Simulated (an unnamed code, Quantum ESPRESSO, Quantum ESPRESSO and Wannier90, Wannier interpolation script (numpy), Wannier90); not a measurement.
# Berry curvature and Hall response of FeCo

Wanted: a Wannier model of FeCo with spin–orbit coupling, checked against the run, and its Hall response.

Program: Quantum ESPRESSO and Wannier90. Level of theory: PBEsol, plane waves, spinors with spin–orbit coupling; Wannier interpolation. Results are calculated unless marked as measured.

## (1) Set-up

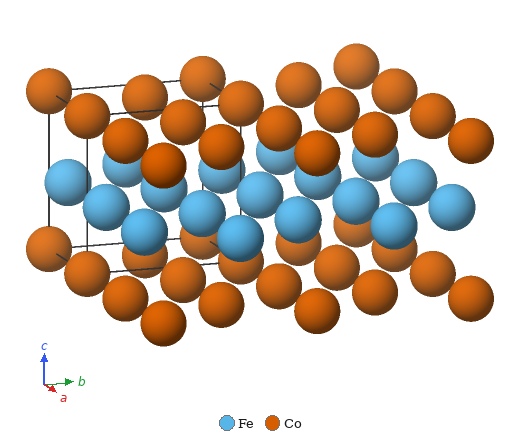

The starting structure, seen slightly off an axis (iron blue, cobalt orange). 3×2×1 cells are drawn. This picture shows the conventional cell, with its axes. Some periodic images of atoms are drawn too.

The cell is taken from the Materials Project. The cell comes from a database of computed structures and need not be a phase that has been made.

## (2) Self-consistent run

Anomalous and spin Hall currents need spin–orbit coupling here, so the states are spinors from the start. The run fixes the density and the energy scale for the windows of the Wannier step. With the coupling on, the direction of the moments lowers the symmetry and decides which components may be finite.

Starting order: parallel moments, majority spin along (0.00, 0.00, 1.00).

scf.in

```
&control
  calculation = 'scf', prefix = 'w', outdir = './tmp', pseudo_dir = './pseudo'
/
&system
  ibrav = 0, nat = 2, ntyp = 2
  ecutwfc = 66
  occupations = 'smearing', smearing = 'fd', degauss = 0.003675
  nbnd = 55
  noncolin = .true., lspinorb = .true.
  starting_magnetization(1) = 0.262, angle1(1) = 0.0000, angle2(1) = 0.0000
  starting_magnetization(2) = 0.176, angle1(2) = 0.0000, angle2(2) = 0.0000
/
&electrons
  conv_thr = 1e-09, mixing_beta = 0.4, mixing_mode = 'TF', electron_maxstep = 100
/
CELL_PARAMETERS angstrom
 1.41672541 -2.00724855 0.00000000
 1.41672541 2.00724855 0.00000000
 0.00000000 0.00000000 3.99452023
ATOMIC_SPECIES
 Fe 1.0 Fe.upf
 Co 1.0 Co.upf
ATOMIC_POSITIONS crystal
 Fe 0.50000000 0.50000000 0.50000000
 Co 0.00000000 0.00000000 0.00000000
K_POINTS automatic
 9 9 5 0 0 0
```

On the command line:

```
> OMP_NUM_THREADS=1 mpirun -n 2 pw.x -nk 2 -in scf.in > scf.out
```

What it wrote:

```text
[excerpt: banner, timings and solver notes left out]
Program PWSCF v.7.5 starts
     bravais-lattice index     =            0
     lattice parameter (alat)  =       4.6428  a.u.
     unit-cell volume          =     153.3127 (a.u.)^3
     number of atoms/cell      =            2
     number of atomic types    =            2
     number of electrons       =        33.00
     number of Kohn-Sham states=           55
     kinetic-energy cutoff     =      66.0000  Ry
     charge density cutoff     =     264.0000  Ry
     scf convergence threshold =      1.0E-09
     mixing beta               =       0.4000
     number of iterations used =            8  TF        mixing
     Exchange-correlation= PBESOL
                           (   1   4  10   8   0   0   0)
     Noncollinear calculation with spin-orbit
     celldm(1)=   4.642791  celldm(2)=   0.000000  celldm(3)=   0.000000
     celldm(4)=   0.000000  celldm(5)=   0.000000  celldm(6)=   0.000000
     crystal axes: (cart. coord. in units of alat)
               a(1) = (   0.576641  -0.816998   0.000000 )
               a(2) = (   0.576641   0.816998   0.000000 )
               a(3) = (   0.000000   0.000000   1.625864 )
     reciprocal axes: (cart. coord. in units 2 pi/alat)
               b(1) = (  0.867091 -0.611997  0.000000 )
               b(2) = (  0.867091  0.611997 -0.000000 )
               b(3) = ( -0.000000  0.000000  0.615057 )
     PseudoPot. # 1 for Fe read from file:
     ./pseudo/Fe.upf
     Pseudo is Norm-conserving + core correction, Zval = 16.0
     Generated using ONCVPSP code by D. R. Hamann
     PseudoPot. # 2 for Co read from file:
     ./pseudo/Co.upf
     Pseudo is Norm-conserving + core correction, Zval = 17.0
     Generated using ONCVPSP code by D. R. Hamann
     atomic species   valence    mass     pseudopotential
     Fe               16.00     1.00000     Fe( 1.00)
     Co               17.00     1.00000     Co( 1.00)
      8 Sym. Ops., with inversion, found
   Cartesian axes
     site n.     atom                  positions (alat units)
         1        Fe     tau(   1) = (   0.5766408   0.0000000   0.8129322  )
         2        Co     tau(   2) = (   0.0000000   0.0000000   0.0000000  )
     number of k points=    75  Fermi-Dirac smearing, width (Ry)=  0.0037
                       cart. coord. in units 2pi/alat
        k(    1) = (   0.0000000   0.0000000   0.0000000), wk =   0.0024691
        k(    2) = (   0.0000000   0.0000000   0.1230115), wk =   0.0049383
[... cut ...]
    16.8034  16.9238  17.5759  17.7565  17.9108  17.9428  18.1750  18.1848
    19.2905  19.4909  19.7335  20.2081  20.3113  20.8907  25.7127  26.9456
    27.2688  27.4517  27.6807  27.8437  28.0010  28.2579  33.7793  34.1570
    34.8106  35.1264  36.4633  36.5696  38.1193  38.5768  38.6051
          k =-0.0000-0.5440 0.1230 (  1390 PWs)   bands (ev):
   -77.6777 -75.8423 -69.7622 -66.9300 -42.0304 -41.4801 -40.5455 -39.3731
   -38.8438 -38.5990 -36.7379 -36.2775 -35.5734 -33.4991 -32.9132 -32.6674
    13.3274  13.4294  13.4510  14.5944  14.8474  15.2008  15.3210  15.8520
    16.5717  16.6942  17.4104  17.4249  17.4694  17.6475  18.1742  18.9442
    19.1900  19.4501  19.8104  19.8692  20.7250  20.8918  25.0924  25.7133
    25.8516  27.0120  28.3016  28.6636  28.7936  29.0697  33.9146  34.8814
    35.2719  35.9752  36.0061  36.1217  36.4854  36.5387  40.1681
          k =-0.0000-0.5440 0.2460 (  1391 PWs)   bands (ev):
   -77.6775 -75.8422 -69.7622 -66.9299 -42.0292 -41.4791 -40.5443 -39.3716
   -38.8427 -38.5979 -36.7382 -36.2802 -35.5735 -33.4992 -32.9160 -32.6676
    13.7601  13.7784  13.9290  14.7418  15.1616  15.4829  15.5282  15.8061
    16.3718  16.4817  16.5015  16.8093  17.2599  17.6487  18.1651  18.2655
    18.6993  19.2782  19.5642  20.8926  21.0040  22.2960  22.9299  23.9120
    26.3140  27.2199  27.3767  28.2877  30.5656  31.0420  33.1191  33.6703
    34.6772  35.2656  35.5189  36.2509  38.1678  38.6976  42.4747
     the Fermi energy is    18.5838 ev
!    total energy              =    -555.88351433 Ry
     estimated scf accuracy    <          2.8E-10 Ry
     smearing contrib. (-TS)   =      -0.00111241 Ry
     internal energy E=F+TS    =    -555.88240192 Ry
     The total energy is F=E-TS. E is the sum of the following terms:
     one-electron contribution =    -232.33732116 Ry
     hartree contribution      =     137.60191225 Ry
     xc contribution           =     -90.77000120 Ry
     ewald contribution        =    -370.37699181 Ry
     total magnetization       =    -0.00     0.00     4.31 Bohr mag/cell
     absolute magnetization    =     4.58 Bohr mag/cell
     convergence has been achieved in  13 iterations
     XML data file, charge density, pseudopotentials, collected wavefunctions
     Called by init_run:
     Called by electrons:
     Called by c_bands:
     Called by *egterg:
     Called by h_psi:
                                        0.00s GPU  (    1615 calls)
     General routines
     Parallel routines
=------------------------------------------------------------------------------=
   JOB DONE.
=------------------------------------------------------------------------------=
=------------------------------------------------------------------------------=
   JOB DONE.
=------------------------------------------------------------------------------=
```

Run time: 99 s. Hardware: 2 MPI ranks of Arm Neoverse V1, shared host; 3.3 min of CPU time.

Numbers from this step:

```
Fermi energy           : 18.58 eV
magnetization          : 0, 0, 4.31 μB
absolute magnetization : 4.58 μB
```

Spin moment in the sphere by atom:

```
atom  x (μB)  y (μB)  z (μB)  size
 Fe1    0.00    0.00    2.62  2.62
 Co2    0.00    0.00    1.80  1.80
```

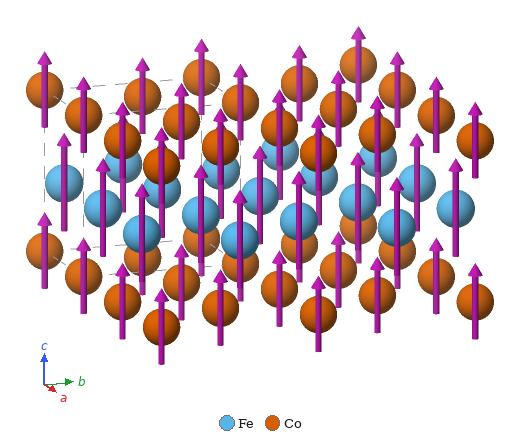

Spin moment in the sphere as arrows, the longest 2.62 μB. 3×2×1 conventional cells are drawn. Some periodic images of atoms are drawn too.

The run ends ferromagnetic, in the typed pattern.

## (3) Reference path

A path that lies mostly off the mesh serves as the test of the interpolation.

bands.in

```
&control
  calculation = 'bands', prefix = 'w', outdir = './tmp', pseudo_dir = './pseudo', verbosity = 'low'
/
&system
  ibrav = 0, nat = 2, ntyp = 2
  ecutwfc = 66
  occupations = 'smearing', smearing = 'fd', degauss = 0.003675
  nbnd = 55
  noncolin = .true., lspinorb = .true.
  starting_magnetization(1) = 0.262, angle1(1) = 0.0000, angle2(1) = 0.0000
  starting_magnetization(2) = 0.176, angle1(2) = 0.0000, angle2(2) = 0.0000
/
&electrons
  conv_thr = 1e-09, mixing_beta = 0.4, mixing_mode = 'TF', electron_maxstep = 100, diago_full_acc = .true.
/
CELL_PARAMETERS angstrom
 1.41672541 -2.00724855 0.00000000
 1.41672541 2.00724855 0.00000000
 0.00000000 0.00000000 3.99452023
ATOMIC_SPECIES
 Fe 1.0 Fe.upf
 Co 1.0 Co.upf
ATOMIC_POSITIONS crystal
 Fe 0.50000000 0.50000000 0.50000000
 Co 0.00000000 0.00000000 0.00000000
K_POINTS crystal_b
6
 0.00000000 0.00000000 0.00000000 10
 -0.50000000 0.50000000 0.00000000 10
 -0.37454006 0.62545994 0.00000000 10
 0.37454006 0.37454006 0.00000000 10
 0.00000000 0.00000000 0.00000000 10
 0.00000000 0.00000000 0.50000000 10
```

On the command line:

```
> OMP_NUM_THREADS=1 mpirun -n 2 pw.x -nk 2 -in bands.in > bands.out
```

What it wrote:

```text
[excerpt: banner, timings and solver notes left out]
[banner, memory and clock lines left out]
     bravais-lattice index     =            0
     lattice parameter (alat)  =       4.6428  a.u.
     unit-cell volume          =     153.3127 (a.u.)^3
     number of atoms/cell      =            2
     number of atomic types    =            2
     number of electrons       =        33.00
     number of Kohn-Sham states=           55
     kinetic-energy cutoff     =      66.0000  Ry
     charge density cutoff     =     264.0000  Ry
     Exchange-correlation= PBESOL
[...]
-77.7164 -75.8833 -69.8274 -67.0004 -41.8821 -41.4734 -40.3689 -39.2333
   -38.8619 -38.4094 -36.5142 -36.3174 -35.3223 -33.2503 -32.9664 -32.3952
    11.7273  11.8241  11.8612  12.1704  15.0514  15.1688  15.4547  15.5021
    16.4569  16.6022  16.6078  16.7344  16.7877  16.8113  16.9781  16.9900
    17.4475  17.7428  18.3060  18.5679  18.9424  19.5132  19.7690  20.1929
    33.6038  33.8588  34.1422  34.6120  38.9829  39.1798  39.2338  39.2870
    41.5011  41.6548  41.8888  41.9838  42.0541  42.1084  42.5956
     XML data file, pseudopotentials, collected wavefunctions
                                        0.00s GPU  (     874 calls)
                                        0.00s GPU  (     874 calls)
```

Run time: 35 s. Hardware: 2 MPI ranks.

## (4) States on the Wannier mesh

This interface needs every point of a uniform mesh, without symmetry, and many empty states for the outer window.

nscf.in

```
&control
  calculation = 'nscf', prefix = 'w', outdir = './tmp', pseudo_dir = './pseudo', verbosity = 'low'
/
&system
  ibrav = 0, nat = 2, ntyp = 2
  ecutwfc = 66
  occupations = 'smearing', smearing = 'fd', degauss = 0.003675
  nbnd = 90
  noncolin = .true., lspinorb = .true.
  starting_magnetization(1) = 0.262, angle1(1) = 0.0000, angle2(1) = 0.0000
  starting_magnetization(2) = 0.176, angle1(2) = 0.0000, angle2(2) = 0.0000
  nosym = .true., noinv = .true.
/
&electrons
  conv_thr = 1e-09, mixing_beta = 0.4, mixing_mode = 'TF', electron_maxstep = 100, diago_full_acc = .true.
/
CELL_PARAMETERS angstrom
 1.41672541 -2.00724855 0.00000000
 1.41672541 2.00724855 0.00000000
 0.00000000 0.00000000 3.99452023
ATOMIC_SPECIES
 Fe 1.0 Fe.upf
 Co 1.0 Co.upf
ATOMIC_POSITIONS crystal
 Fe 0.50000000 0.50000000 0.50000000
 Co 0.00000000 0.00000000 0.00000000
K_POINTS crystal
144
 0.0000000000 0.0000000000 0.0000000000 0.00694444
 0.0000000000 0.0000000000 0.2500000000 0.00694444
 0.0000000000 0.0000000000 0.5000000000 0.00694444
 ... (the rest of the uniform mesh)
```

On the command line:

```
> OMP_NUM_THREADS=1 mpirun -n 2 pw.x -nk 2 -in nscf.in > nscf.out
```

What it wrote:

```text
[excerpt: banner, timings and solver notes left out]
[banner, memory and clock lines left out]
     bravais-lattice index     =            0
     lattice parameter (alat)  =       4.6428  a.u.
     unit-cell volume          =     153.3127 (a.u.)^3
     number of atoms/cell      =            2
     number of atomic types    =            2
     number of electrons       =        33.00
     number of Kohn-Sham states=           90
     kinetic-energy cutoff     =      66.0000  Ry
     charge density cutoff     =     264.0000  Ry
[...]
new r_m :   0.4111 (alat units)  1.9088 (a.u.) for type    2
     The potential is recalculated from file :
     ./tmp/w.save/charge-density
     Starting wfcs are   40 randomized atomic wfcs +   50 random wfcs
     Band Structure Calculation
     End of band structure calculation
     Number of k-points >= 100: set verbosity='high' to print the bands.
     the Fermi energy is    18.5166 ev
     (compare with:    18.5838 eV, computed in scf)
     XML data file, pseudopotentials, collected wavefunctions
                                        0.00s GPU  (    2506 calls)
                                        0.00s GPU  (    2506 calls)
```

Elapsed: 3.5 min, on 2 MPI ranks.

## (5) Overlaps, projections and spin matrices

Overlaps between neighbouring points give spreads and the position operator; the spin matrices serve the spin current.

pw2wan.in

```
&inputpp
  outdir = './tmp', prefix = 'w', seedname = 'w'
  write_mmn = .true., write_amn = .true., write_spn = .true., spn_formatted = .true.
/
```

On the command line:

```
> OMP_NUM_THREADS=1 mpirun -n 2 pw2wannier90.x -in pw2wan.in > pw2wannier90.out
```

What it wrote:

```text
[excerpt: banner, timings and solver notes left out]
[banner, memory and clock lines left out]
     Reading nscf_save data
     ./tmp/w.save/
     IMPORTANT: XC functional enforced from input :
     Exchange-correlation= PBESOL
                           (   1   4  10   8   0   0   0)
     Any further DFT definition will be discarded
     Please, verify this is what you really want
     Reading collected, re-writing distributed wavefunctions
      Spin CASE ( non-collinear )
  Wannier mode is: standalone
  -----------------
  *** Reading nnkp
  -----------------
[...]
0.576641    0.000000    0.812932  1  1  1    1.000000
[... cut ...]
  *** Compute  A projections
  Number of local k points =      144
  AMN calculated
  ---------------
  *** Compute  M
  ---------------
  Number of local k points =      144
  MMN calculated
  ------------------
  *** Compute  Spin
  ------------------
  Number of local k points =      144
  SPIN calculated
  *** Orbital terms are not computed
  *** SHC terms are not computed
  ----------------
  *** Write bands
  ----------------
  *** Plot info is not printed
  *** Parity info is not printed
  ------------
  *** Stop pp
  ------------
     Internal routines:
     Internal routines:
```

Run time: 60 s. Hardware: 2 MPI ranks.

## (6) Wannier90

The subspace is chosen for smoothness across the zone with the frozen states kept; with no localisation steps the functions are the projections of the trial orbitals on that subspace.

w.win

```
num_wann = 36
num_bands = 74
exclude_bands = 1-16
dis_win_max = 69.14
dis_froz_max = 21.58
dis_num_iter = 100
dis_conv_tol = 1e-7
dis_mix_ratio = 0.8
num_iter = 0
conv_tol = 1e-6
conv_window = 4
num_print_cycles = 50
guiding_centres = true
spinors = true
spn_formatted = true
write_u_matrices = true
begin projections
f=0.500000,0.500000,0.500000:s;p;d
f=0.000000,0.000000,0.000000:s;p;d
end projections
begin unit_cell_cart
ang
 1.41672541 -2.00724855 0.00000000
 1.41672541 2.00724855 0.00000000
 0.00000000 0.00000000 3.99452023
end unit_cell_cart
begin atoms_frac
Fe 0.50000000 0.50000000 0.50000000
Co 0.00000000 0.00000000 0.00000000
end atoms_frac
mp_grid = 6 6 4
begin kpoints
 0.0000000000 0.0000000000 0.0000000000
 0.0000000000 0.0000000000 0.2500000000
 0.0000000000 0.0000000000 0.5000000000
 ... (the rest of the uniform mesh)
end kpoints
```

On the command line:

```
> OMP_NUM_THREADS=1 mpirun -n 2 wannier90.x w > wannier90.out
```

What it wrote:

```text
[excerpt: banners, tables of k-points and intermediate centres left out]
                                    SYSTEM
                                    ------
                              Lattice Vectors (Ang)
                    a_1     1.416725  -2.007249   0.000000
                    a_2     1.416725   2.007249   0.000000
                    a_3     0.000000   0.000000   3.994520
                   Unit Cell Volume:      22.71859  (Ang^3)
                        Reciprocal-Space Vectors (Ang^-1)
                    b_1     2.217503  -1.565124   0.000000
                    b_2     2.217503   1.565124  -0.000000
                    b_3    -0.000000   0.000000   1.572951
 *----------------------------------------------------------------------------*
 |   Site       Fractional Coordinate          Cartesian Coordinate (Ang)     |
 +----------------------------------------------------------------------------+
 | fe   1   0.50000   0.50000   0.50000   |    1.41673   0.00000   1.99726    |
 | co   1   0.00000   0.00000   0.00000   |    0.00000   0.00000   0.00000    |
 *----------------------------------------------------------------------------*
                                ------------
                                K-POINT GRID
                                ------------
             Grid size =  6 x  6 x  4      Total points =  144
 *---------------------------------- MAIN ------------------------------------*
 |  Number of Wannier Functions               :                36             |
 |  Number of Objective Wannier Functions     :                36             |
 |  Number of input Bloch states              :                74             |
[... cut ...]
  WF centre and spread    4  (  1.416725,  0.000000,  1.997260 )     1.66177338
  WF centre and spread    5  (  1.416725, -0.000000,  1.997260 )     1.57374915
  WF centre and spread    6  (  1.416725, -0.000000,  1.997260 )     1.61437599
  WF centre and spread    7  (  1.416725, -0.000000,  1.997260 )     1.55764715
  WF centre and spread    8  (  1.416725, -0.000000,  1.997260 )     1.61607001
  WF centre and spread    9  (  1.416725, -0.000000,  1.997260 )     0.52066223
  WF centre and spread   10  (  1.416725,  0.000000,  1.997260 )     0.56191050
  WF centre and spread   11  (  1.416725,  0.000000,  1.997260 )     0.52206360
  WF centre and spread   12  (  1.416725, -0.000000,  1.997260 )     0.55588081
  WF centre and spread   13  (  1.416725,  0.000000,  1.997260 )     0.51872538
  WF centre and spread   14  (  1.416725,  0.000000,  1.997260 )     0.58201928
  WF centre and spread   15  (  1.416725,  0.000000,  1.997260 )     0.51720757
  WF centre and spread   16  (  1.416725,  0.000000,  1.997260 )     0.57076836
  WF centre and spread   17  (  1.416725, -0.000000,  1.997260 )     0.52189250
  WF centre and spread   18  (  1.416725,  0.000000,  1.997260 )     0.55268717
  WF centre and spread   19  (  0.000000,  0.000000, -0.000000 )     1.58370410
  WF centre and spread   20  (  0.000000,  0.000000,  0.000000 )     1.59964355
  WF centre and spread   21  (  0.000000,  0.000000,  0.000000 )     1.54217078
  WF centre and spread   22  (  0.000000,  0.000000, -0.000000 )     1.57442773
  WF centre and spread   23  ( -0.000000, -0.000000, -0.000000 )     1.52605058
  WF centre and spread   24  ( -0.000000, -0.000000,  0.000000 )     1.54753607
  WF centre and spread   25  ( -0.000000,  0.000000, -0.000000 )     1.50561995
  WF centre and spread   26  (  0.000000, -0.000000, -0.000000 )     1.54116618
  WF centre and spread   27  ( -0.000000, -0.000000,  0.000000 )     0.49900491
  WF centre and spread   28  ( -0.000000,  0.000000, -0.000000 )     0.52157518
  WF centre and spread   29  ( -0.000000, -0.000000,  0.000000 )     0.50680238
  WF centre and spread   30  ( -0.000000, -0.000000,  0.000000 )     0.52433776
  WF centre and spread   31  (  0.000000,  0.000000, -0.000000 )     0.49040372
  WF centre and spread   32  (  0.000000,  0.000000, -0.000000 )     0.52404507
  WF centre and spread   33  (  0.000000,  0.000000, -0.000000 )     0.49078691
  WF centre and spread   34  (  0.000000, -0.000000, -0.000000 )     0.52157694
  WF centre and spread   35  ( -0.000000, -0.000000,  0.000000 )     0.49843396
  WF centre and spread   36  (  0.000000, -0.000000, -0.000000 )     0.51692222
  Sum of centres and spreads ( 25.501057, -0.000000, 35.950682 )    35.89418447
         Spreads (Ang^2)       Omega I      =    19.564245186
        ================       Omega D      =     0.000015236
                               Omega OD     =    16.329924033
    Final Spread (Ang^2)       Omega Total  =    35.894184455
 Writing checkpoint file w.chk... done
 *---------------------------------------------------------------------------*
 |                               PLOTTING                                    |
 *---------------------------------------------------------------------------*
 *===========================================================================*
 *===========================================================================*
 All done: wannier90 exiting
```

Read from the output:

| Item | Value |
| --- | --- |
| gauge-invariant spread | 19.56 Å² |
| diagonal spread | 1.52e-5 Å² |
| off-diagonal spread | 16.33 Å² |
| total spread | 35.89 Å² |

(Part 1 of 4 ends here.)

[Logs and program files are shortened in this print: banners, set-up blocks, solver, clock and traceback lines can be left out without a mark of their own.]

[Logs are printed without paths, hosts, clocks, repeated set-up lines and the standing remarks that a program may print on its own settings, such as how far it seeks lower states.]

[Hosts, paths, dates, database ids (printed as entryN), source tags and the programs' standing remarks are cut or masked in the printed files.]

[Where a cell is said to come from a database of computed structures, the database is the Materials Project.]

[Lattice constants of own cells that a recipe calls measured were typed without a cited source.]
